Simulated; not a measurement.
# Atoms in YN

YN (space group Fm3̄m, No. 225); a = 4.896 Å. The picture shows the structure after relaxing cell and atoms with r²SCAN.

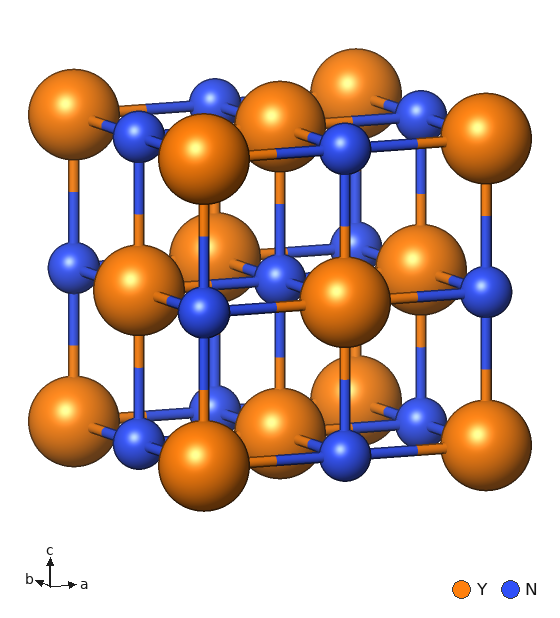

The picture shows more atoms than one cell owns: a corner is shared by eight cells, an edge by four and a face by two. That gives:

| element | place | drawn | share of each | atoms |
| --- | --- | --- | --- | --- |
| Y | at a corner | 8 | 1/8 | 1 |
| Y | on a face | 6 | 1/2 | 3 |
| N | on an edge | 12 | 1/4 | 3 |
| N | inside | 1 | 1 | 1 |

So the cell holds 4 Y and 4 N, which is four formula units of YN.

Its volume is 117.36 Å³ and the atoms in it weigh 411.65 u, so the density is 411.65 × 1.6605 / 117.36 = 5.82 g/cm³.

Run time: 3.5 s on 4 threads of Intel Xeon Platinum 8488C (Sapphire Rapids), shared host (cell relaxation, r2SCAN, YN, 2 atoms, k-mesh 10×10×10, cutoff 600 eV).
